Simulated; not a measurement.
# H₅InO₂SSi: inputs that go wrong

Aim: try 4 inputs for H₅InO₂SSi as typed, read how each ends, and find what has to change.

The runs use an electronic-structure code, Gaussian basis; the settings change from run to run.

## (1) The molecule

The structure was relaxed beforehand with PBE0-D4 in a triple-zeta def2 set. In takes a core potential in def2 sets; no spin-orbit term is included.

10 atoms, charge 0, spin multiplicity 1.

Atoms are counted from 1 here; the program's logs count them from 0.

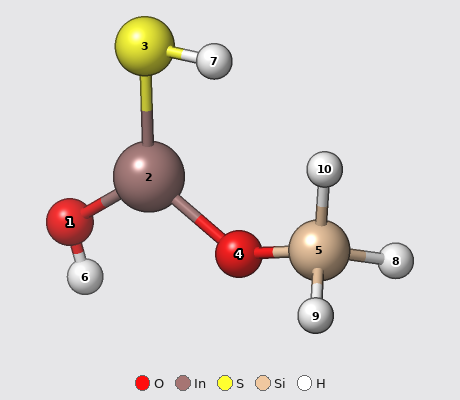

The structure; oxygen red, indium brown, sulfur yellow, silicon light orange, hydrogen white; atoms are numbered from 1 in the order of the file.

As a file:

```
O    -1.8027    2.1638    1.5695
In   -0.2575    1.2373    0.7873
S     1.9897    1.9179    0.8813
O    -0.7644   -0.4319   -0.1545
Si    0.0611   -1.5763   -0.9650
H    -2.6167    1.6832    1.3934
H     2.3804    0.8428    0.1719
H    -0.4068   -1.6641   -2.3749
H    -0.1093   -2.9060   -0.3192
H     1.5263   -1.2666   -0.9899
```

## (2) Try 1

in.yaml reads:

```yaml
crystal:
  periodic: [false, false, false]
  atoms:
    - {symbol: O, position_ang: [-1.802735, 2.163764, 1.569466]}
    - {symbol: In, position_ang: [-0.257545, 1.237264, 0.787332]}
    - {symbol: S, position_ang: [1.989654, 1.917895, 0.881344]}
    - {symbol: O, position_ang: [-0.764414, -0.431931, -0.154472]}
    - {symbol: Si, position_ang: [0.061056, -1.576267, -0.965026]}
    - {symbol: H, position_ang: [-2.616710, 1.683231, 1.393403]}
    - {symbol: H, position_ang: [2.380387, 0.842772, 0.171939]}
    - {symbol: H, position_ang: [-0.406751, -1.664086, -2.374870]}
    - {symbol: H, position_ang: [-0.109276, -2.906017, -0.319203]}
    - {symbol: H, position_ang: [1.526335, -1.266615, -0.989914]}
basis:
  gaussian: {orbitals: def2-SVP, fitting: {mean_field: cc-pVTZ-jkfit}}
hamiltonian: {xc: {name: wB97X}}
```

On the command line:

```console
> dft run in.yaml --threads 4 --pin off --events-out ev --progress --plain --max-ram 10444MiB
```

Log:

```text
Functional definition: wB97X
  name "wB97X"
  cite "Chai & Head-Gordon, J. Chem. Phys. 128, 084106 (2008) doi:10.1063/1.2834918"
  cite "Becke, J. Chem. Phys. 107, 8554 (1997) doi:10.1063/1.475007"
  parameter omega = 0.3/bohr
  parameter cx = 0.157706
  parameter cx1 = 0.726479
  parameter cx2 = 1.04760
  parameter cx3 = -5.70635
  parameter cx4 = 13.2794
  parameter css1 = -4.33879
  parameter css2 = 18.2308
  parameter css3 = -31.7430
  parameter css4 = 17.2901
  parameter cos1 = 2.37031
  parameter cos2 = -11.3995
  parameter cos3 = 6.58405
  parameter cos4 = -3.78132
  # The coefficients of nought are those of the uniform gas.
  exchange = spin_sum(e_x_unif_sr(omega)*poly(b97_u_x, 1 - cx, cx1, cx2, cx3, cx4)) + cx*exact_x_sr(omega)
      + exact_x_lr(omega)
  correlation = spin_sum(e_c_pw_same_spin*poly(b97_u_same, 1, css1, css2, css3, css4))
      + integral(e_c_pw_opposite_spin*poly(b97_u_opposite, 1, cos1, cos2, cos3, cos4))
Error: <dir> the basis set cc-pVTZ-JKFIT has no functions for In
```

Run time: 0.1 s. Hardware: 4 threads of Intel Xeon Platinum 8488C, shared host.

**Diagnosis.** The program refused the input. The fitting set named has no entry for an element of this molecule. Cure: leave the fitting key out, or name a set that covers all elements and suits the basis.

## (3) Try 2

in.yaml reads:

```yaml
crystal:
  periodic: [false, false, false]
  atoms:
    - {symbol: O, position_ang: [-1.802735, 2.163764, 1.569466]}
    - {symbol: In, position_ang: [-0.257545, 1.237264, 0.787332]}
    - {symbol: S, position_ang: [1.989654, 1.917895, 0.881344]}
    - {symbol: O, position_ang: [-0.764414, -0.431931, -0.154472]}
    - {symbol: Si, position_ang: [0.061056, -1.576267, -0.965026]}
    - {symbol: H, position_ang: [-2.616710, 1.683231, 1.393403]}
    - {symbol: H, position_ang: [2.380387, 0.842772, 0.171939]}
    - {symbol: H, position_ang: [-0.406751, -1.664086, -2.374870]}
    - {symbol: H, position_ang: [-0.109276, -2.906017, -0.319203]}
    - {symbol: H, position_ang: [1.526335, -1.266615, -0.989914]}
basis:
  gaussian: {orbitals: "6-311G**"}
hamiltonian: {xc: {name: HF}, pseudopotentials: {relativity: none}}
correlation: {method: rpa, electrons: outside_noble_gas}
accuracy: high
scf: {lower_state_search: full}
```

The command is unchanged.

Log:

```text
Error: <dir> can't be read: No such file or directory (os error 2)
```

Wall time 0.05 s (4 threads of Intel Xeon Platinum 8488C, shared host).

Diagnosis: Nothing was computed: the input was turned down at the start. The line that matters: «<dir> can't be read: No such file or directory (os error 2)» The basis set isn't in the library under that name. Fix: name a listed orbital basis.

## (4) Try 3

in.yaml reads:

```yaml
crystal:
  periodic: [false, false, false]
  atoms:
    - {symbol: O, position_ang: [-1.785598, 2.162835, 1.549929]}
    - {symbol: In, position_ang: [-0.254193, 1.253971, 0.738008]}
    - {symbol: S, position_ang: [1.959577, 1.889185, 0.863459]}
    - {symbol: O, position_ang: [-0.725567, -0.369126, -0.197317]}
    - {symbol: Si, position_ang: [0.042722, -1.569809, -0.998587]}
    - {symbol: H, position_ang: [-2.581851, 1.690833, 1.420991]}
    - {symbol: H, position_ang: [2.352452, 0.827493, 0.188770]}
    - {symbol: H, position_ang: [-0.392424, -1.699691, -2.322013]}
    - {symbol: H, position_ang: [-0.068275, -2.957150, -0.249549]}
    - {symbol: H, position_ang: [1.570427, -1.223785, -0.970209]}
basis:
  gaussian: {orbitals: def2-TZVPD, point_charges: [{charge: 1.00, position_ang: [6.041, -0.414, -0.433]}]}
hamiltonian: {xc: {name: PBE}}
correlation: {method: rpa}
scf: {max_iter: 3}
```

Same command.

Log:

```text
Error: invalid value for `basis.gaussian`: such a run doesn't read scf.max_iter; remove what it names
```

Run time: 0.05 s. Hardware: 4 threads of Intel Xeon Platinum 8488C, shared host.

What is wrong: The program refused the input. The input holds a key that doesn't belong there. Its coordinates are also moved off the relaxed structure. Cure: remove the key, or spell it as the input reference has it, and remove the point charge.

## (5) Try 4

in.yaml reads:

```yaml
crystal:
  periodic: [false, false, false]
  atoms:
    - {symbol: O, position_ang: [-1.802735, 2.163764, 1.569466]}
    - {symbol: In, position_ang: [-0.257545, 1.237264, 0.787332]}
    - {symbol: S, position_ang: [1.989654, 1.917895, 0.881344]}
    - {symbol: O, position_ang: [-0.764414, -0.431931, -0.154472]}
    - {symbol: Si, position_ang: [0.061056, -1.576267, -0.965026]}
    - {symbol: H, position_ang: [-2.616710, 1.683231, 1.393403]}
    - {symbol: H, position_ang: [2.380387, 0.842772, 0.171939]}
    - {symbol: H, position_ang: [-0.406751, -1.664086, -2.374870]}
    - {symbol: H, position_ang: [-0.109276, -2.906017, -0.319203]}
    - {symbol: H, position_ang: [1.526335, -1.266615, -0.989914]}
basis:
  gaussian: {orbitals: def2-TZVPP}
hamiltonian: {xc: {name: HF}}
correlation: {method: mp2, frozen_orbitals: {O: 0}}
scf: {lower_state_search: full}
output: {forces: true}
```

Same command.

Log:

```text
Functional definition: HF
  name "HF"
  cite "Fock, Z. Phys. 61, 126 (1930) doi:10.1007/BF01340294"
  parent pbe
  exchange = exact_x
  correlation = 0
Error: "frozen_orbitals" has no count for In
```

It took 0.05 s on 4 threads of Intel Xeon Platinum 8488C, shared host.

Diagnosis: The program refused the input. Frozen orbitals are typed for one element alone, and the program wants a count for each. To mend it, leave frozen_orbitals out, or give every element a count that its core really has.

## (6) Summary

```
try           level    ended                                                                                    cause    time
  1  wB97X/def2-SVP  refused                       the fitting set named has no entry for an element of this molecule   0.1 s
  2    RPA/6-311G**  refused                                       the basis set isn't in the library under that name  0.05 s
  3  RPA/def2-TZVPD  refused                                          the input holds a key that doesn't belong there  0.05 s
  4  MP2/def2-TZVPP  refused  frozen orbitals are typed for one element alone, and the program wants a count for each  0.05 s
```

In words: 4 refused. A refusal costs next to no computing time.
